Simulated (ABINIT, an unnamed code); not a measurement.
# BAs (F-43m): elastic constants by linear response, part 2 of 3

Aim: elastic and dielectric response of BAs (F-43m).

ABINIT 10.8.3; DFT LDA, scalar-relativistic, plane waves, PseudoDojo norm-conserving pseudopotentials.

So far. Step 3 (Relaxation): The volume changes by -2.8 % in this run and stands -2.8 % from the first cell. Step 6 (Zone-centre response): The acoustic modes at Γ come out as far as 1.3 cm⁻¹ from zero, where they should vanish, a small numerical error; the Born charges miss their sum rule by 2.7e-5 e, which is good. The relaxed cell has a = 4.732 Å (conventional setting).

## (7) Modes with the sum rule

anaddb reads the merged derivatives, imposes the acoustic sum rule and charge neutrality, and adds the LO-TO term along chosen directions. Relaxed-ion constants follow from the clamped ones, the internal strain and the force constants.

anaddb.abi reads:

```
ddb_filepath "gamma_DDB"
output_file "anaddb.abo"
outdata_prefix "anaddb"
asr 1
chneut 1
enunit 2
eivec 1
nph1l 1
qph1l 0.0 0.0 0.0 1.0
dieflag 3
nph2l 3
qph2l 
    1.0 0.0 0.0 0.0
    0.0 0.0 1.0 0.0
    1.0 1.0 1.0 0.0
elaflag 3
instrflag 1
piezoflag 3
```

mrgddb.in reads:

```
gamma_DDB
merged
2
dfpt_gammao_DS2_DDB
gso_DDB
```

On the command line:

```bash
> mrgddb < mrgddb.in > mrgddb.log
> OMP_NUM_THREADS=1 anaddb anaddb.abi > anaddb.log
```

anaddb.abo, the main output file:

```text
[banners, grids, parts of the stress and lines that vanish by symmetry left out]
-outvars_anaddb: echo values of input variables ----------------------

 Flags :
[...]
Dielectric Tensor and Effective Charges
[...]
Effective charge tensors after
[...]
Phonon wavevector (reduced coordinates) :  0.00000  0.00000  0.00000
 Phonon energies in Hartree :
[...]
Phonon energies in meV     :
-  0.000000E+00  0.000000E+00  0.000000E+00  8.683841E+01  8.683841E+01
-  8.683841E+01
 Phonon frequencies in cm-1    :
-  0.000000E+00  0.000000E+00  0.000000E+00  7.003990E+02  7.003990E+02
-  7.003990E+02
 Phonon frequencies in Thz     :
-  0.000000E+00  0.000000E+00  0.000000E+00  2.099744E+01  2.099744E+01
-  2.099744E+01
 Phonon energies in Kelvin  :
-  0.000000E+00  0.000000E+00  0.000000E+00  1.007718E+03  1.007718E+03
-  1.007718E+03
[...]
-  1  0.00000000E+00  1.20215806E-06 -2.52957035E-03
-     0.00000000E+00  0.00000000E+00  0.00000000E+00
-  2  0.00000000E+00  1.20215859E-06 -2.52957146E-03
-     0.00000000E+00  0.00000000E+00  0.00000000E+00
[...]
-  1  0.00000000E+00 -2.52957035E-03 -1.20215806E-06
-     0.00000000E+00  0.00000000E+00  0.00000000E+00
-  2  0.00000000E+00 -2.52957146E-03 -1.20215859E-06
-     0.00000000E+00  0.00000000E+00  0.00000000E+00
[...]
-  1  2.52957063E-03  0.00000000E+00  0.00000000E+00
-     0.00000000E+00  0.00000000E+00  0.00000000E+00
-  2  2.52957174E-03  0.00000000E+00  0.00000000E+00
-     0.00000000E+00  0.00000000E+00  0.00000000E+00
[...]
-  1  0.00000000E+00 -4.31753555E-07 -6.65913101E-03
-     0.00000000E+00  0.00000000E+00  0.00000000E+00
-  2  0.00000000E+00  0.00000000E+00  9.60895701E-04
-     0.00000000E+00  0.00000000E+00  0.00000000E+00
[...]
-  1  4.79623045E-07 -6.65913099E-03  4.31760207E-07
-     0.00000000E+00  0.00000000E+00  0.00000000E+00
-  2  0.00000000E+00  9.60895699E-04  0.00000000E+00
-     0.00000000E+00  0.00000000E+00  0.00000000E+00
[...]
-  1  6.65913101E-03  4.79629033E-07  0.00000000E+00
-     0.00000000E+00  0.00000000E+00  0.00000000E+00
-  2 -9.60895701E-04  0.00000000E+00  0.00000000E+00
-     0.00000000E+00  0.00000000E+00  0.00000000E+00
[...]
-     1         -0.000000     0.000000    -0.000000     0.000000
-     2          0.000000    -0.000000    -0.000000     0.000000
-     3          0.000000     0.000000     0.000000     0.000000
-     4         -0.000008     0.000040     0.609484     0.609484
-     5         -0.000044     0.609484    -0.000040     0.609484
-     6         -0.609484    -0.000044    -0.000008     0.609484
[...]
-   1     Real    0.0000E+00  0.0000E+00  0.0000E+00  0.0000E+00  0.0000E+00  0.0000E+00  0.0000E+00
[...]
-   2     Real    0.0000E+00  0.0000E+00  0.0000E+00  0.0000E+00  0.0000E+00  0.0000E+00  0.0000E+00
[...]
-   3     Real    0.0000E+00  0.0000E+00  0.0000E+00  0.0000E+00  0.0000E+00  0.0000E+00  0.0000E+00
[...]
-   4     Real    0.0000E+00  7.0688E-14  1.6816E-05 -1.5122E-14 -2.3324E-10  1.0903E-09  1.6816E-05
[...]
-   5     Real    8.7232E-14  1.6816E-05  7.0690E-14 -1.2111E-09  7.8527E-14 -1.0903E-09  1.6816E-05
[...]
-   6     Real    1.6816E-05  8.7234E-14  0.0000E+00  1.2112E-09  2.3316E-10  1.6793E-14  1.6816E-05
[...]
Phonon at Gamma, with non-analyticity in the
[...]
Phonon energies in Hartree :
[...]
Phonon energies in meV     :
-  0.000000E+00  0.000000E+00  0.000000E+00  8.683841E+01  8.683841E+01
-  8.736172E+01
 Phonon frequencies in cm-1    :
-  0.000000E+00  0.000000E+00  0.000000E+00  7.003990E+02  7.003990E+02
-  7.046198E+02
 Phonon frequencies in Thz     :
-  0.000000E+00  0.000000E+00  0.000000E+00  2.099744E+01  2.099744E+01
-  2.112397E+01
 Phonon energies in Kelvin  :
-  0.000000E+00  0.000000E+00  0.000000E+00  1.007718E+03  1.007718E+03
-  1.013791E+03
[...]
-  1  0.00000000E+00  1.20048337E-06 -2.52957035E-03
-     0.00000000E+00  0.00000000E+00  0.00000000E+00
-  2  0.00000000E+00  1.20048389E-06 -2.52957146E-03
-     0.00000000E+00  0.00000000E+00  0.00000000E+00
[...]
Phonon at Gamma, with non-analyticity in the
[...]
Phonon energies in Hartree :
[...]
Phonon energies in meV     :
-  0.000000E+00  0.000000E+00  0.000000E+00  8.683841E+01  8.683841E+01
-  8.736172E+01
 Phonon frequencies in cm-1    :
-  0.000000E+00  0.000000E+00  0.000000E+00  7.003990E+02  7.003990E+02
-  7.046198E+02
 Phonon frequencies in Thz     :
-  0.000000E+00  0.000000E+00  0.000000E+00  2.099744E+01  2.099744E+01
-  2.112397E+01
 Phonon energies in Kelvin  :
-  0.000000E+00  0.000000E+00  0.000000E+00  1.007718E+03  1.007718E+03
-  1.013791E+03
[...]
Phonon at Gamma, with non-analyticity in the
[...]
Phonon energies in Hartree :
[...]
Phonon energies in meV     :
-  0.000000E+00  0.000000E+00  0.000000E+00  8.683841E+01  8.683841E+01
-  8.736172E+01
 Phonon frequencies in cm-1    :
-  0.000000E+00  0.000000E+00  0.000000E+00  7.003990E+02  7.003990E+02
-  7.046198E+02
 Phonon frequencies in Thz     :
-  0.000000E+00  0.000000E+00  0.000000E+00  2.099744E+01  2.099744E+01
-  2.112397E+01
 Phonon energies in Kelvin  :
-  0.000000E+00  0.000000E+00  0.000000E+00  1.007718E+03  1.007718E+03
-  1.013791E+03
[...]
-  1  6.05808605E-07 -2.52956807E-03 -3.55505850E-06
-     0.00000000E+00  0.00000000E+00  0.00000000E+00
-  2  6.05813295E-07 -2.52956917E-03 -3.55505564E-06
-     0.00000000E+00  0.00000000E+00  0.00000000E+00
[...]
-  1  2.52957055E-03  6.05398912E-07  2.97439981E-07
-     0.00000000E+00  0.00000000E+00  0.00000000E+00
-  2  2.52957165E-03  6.05394757E-07  2.97435691E-07
-     0.00000000E+00  0.00000000E+00  0.00000000E+00
[...]
-  1  1.20815035E-03  3.98692608E-03 -5.19507643E-03
-     0.00000000E+00  0.00000000E+00  0.00000000E+00
-  2 -1.74333029E-04 -5.75303313E-04  7.49636342E-04
-     0.00000000E+00  0.00000000E+00  0.00000000E+00
[...]
-  1  5.30123162E-03 -3.69690471E-03 -1.60432691E-03
-     0.00000000E+00  0.00000000E+00  0.00000000E+00
-  2 -7.64954267E-04  5.33453966E-04  2.31500301E-04
-     0.00000000E+00  0.00000000E+00  0.00000000E+00
[...]
Direction                     Dielectric constant
[...]
Elastic Tensor (clamped ion) (unit:10^2GP):
[...]
Elastic Tensor (relaxed ion) (unit:10^2GP):
[...]
Calculation of the tensor related to piezoelectric effetc
[...]
Proper piezoelectric constants (clamped ion) (unit:c/m^2)
[...]
Increase cutoff energy or k-points sampling.
[...]
Proper piezoelectric constants (relaxed ion) (unit:c/m^2)
[...]
-0.00000000      0.14122759     -0.00000000
      0.00000000     -0.00000000      0.14122776
-
```

Numbers from this step:

```yaml
miss_of_the_charge_sum_rule: 2.70e-5 e
mean_static_dielectric_constant: 9.717
highest_mode_moved_by_the_lo_to_term: 704.6 cm⁻¹
```

No LO-TO term; unit eigenvectors of the mass-weighted matrix, from anaddb's displacements. Modes at Γ, with each element's share of the kinetic energy:

| mode | frequency (cm⁻¹) | symmetry | B % | As % |
| --- | --- | --- | --- | --- |
| 1 | 0.0 | acoustic | 13 | 87 |
| 2 | 0.0 | acoustic | 13 | 87 |
| 3 | 0.0 | acoustic | 13 | 87 |
| 4 | 700.4 | T2 | 87 | 13 |
| 5 | 700.4 | T2 | 87 | 13 |
| 6 | 700.4 | T2 | 87 | 13 |

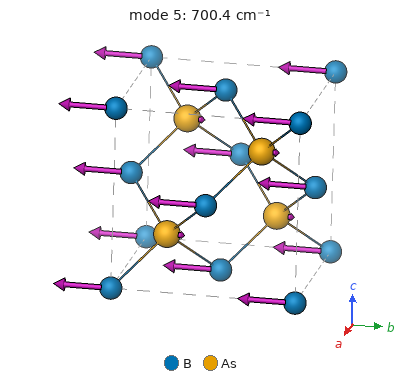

Displacement patterns of mode 5 at Γ; arrows are exaggerated. Bonds to atoms that aren't drawn are left out. Some periodic images of atoms are drawn too.

Trace of the oscillator strength, degenerate modes summed. Lines of the infrared spectrum (strongest = 100):

| position (cm⁻¹) | lines merged | IR intensity, relative |
| --- | --- | --- |
| 700 | 3 | 100 |

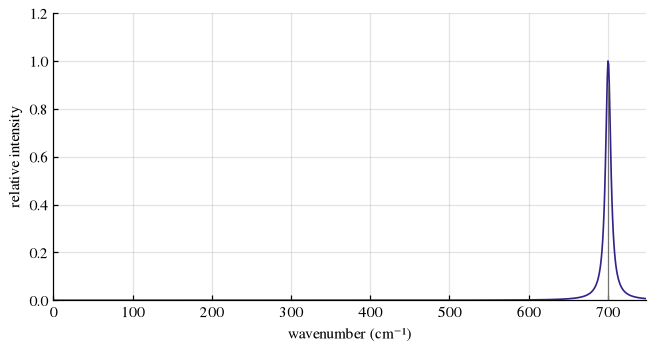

The infrared spectrum, broadened with Lorentzians of width 8 cm⁻¹; bars mark the lines.

Static dielectric tensor (ions relaxed, fixed cell):

```
9.72 0.00 0.00
0.00 9.72 0.00
0.00 0.00 9.72
```

C, clamped ions (GPa):

```
289.5  75.3  75.3   0.0   0.0   0.0
 75.3 289.5  75.3   0.0   0.0   0.0
 75.3  75.3 289.5   0.0   0.0   0.0
  0.0   0.0   0.0 177.2   0.0   0.0
  0.0   0.0   0.0   0.0 177.2   0.0
  0.0   0.0   0.0   0.0   0.0 177.2
```

C, relaxed ions (GPa):

```
289.5  75.3  75.3   0.0   0.0   0.0
 75.3 289.5  75.3   0.0   0.0   0.0
 75.3  75.3 289.5   0.0   0.0   0.0
  0.0   0.0   0.0 156.1   0.0   0.0
  0.0   0.0   0.0   0.0 156.1   0.0
  0.0   0.0   0.0   0.0   0.0 156.1
```

Piezoelectric e, clamped ions (C/m²). Tensor:

| field along | xx | yy | zz | yz | xz | xy |
| --- | --- | --- | --- | --- | --- | --- |
| x | 0 | 0 | 0 | -0.0058 | 0 | 0 |
| y | 0 | 0 | 0 | 0 | -0.0058 | 0 |
| z | 0 | 0 | 0 | 0 | 0 | -0.0058 |

Piezoelectric e, relaxed ions (C/m²). Tensor:

| field along | xx | yy | zz | yz | xz | xy |
| --- | --- | --- | --- | --- | --- | --- |
| x | 0 | 0 | 0 | 0.1412 | 0 | 0 |
| y | 0 | 0 | 0 | 0 | 0.1412 | 0 |
| z | 0 | 0 | 0 | 0 | 0 | 0.1412 |

The rule moves no optical mode by more than 0.1 cm⁻¹.

[end of part 2 of 3]

[Host names and launcher messages were left out of these logs when they were recorded.]

[Logs are printed without paths, hosts, clocks, repeated set-up lines and the standing remarks that a program may print on its own settings, such as how far it seeks lower states.]

[Hosts, paths, dates, database ids (printed as entryN), source tags and the programs' standing remarks are cut or masked in the printed files.]
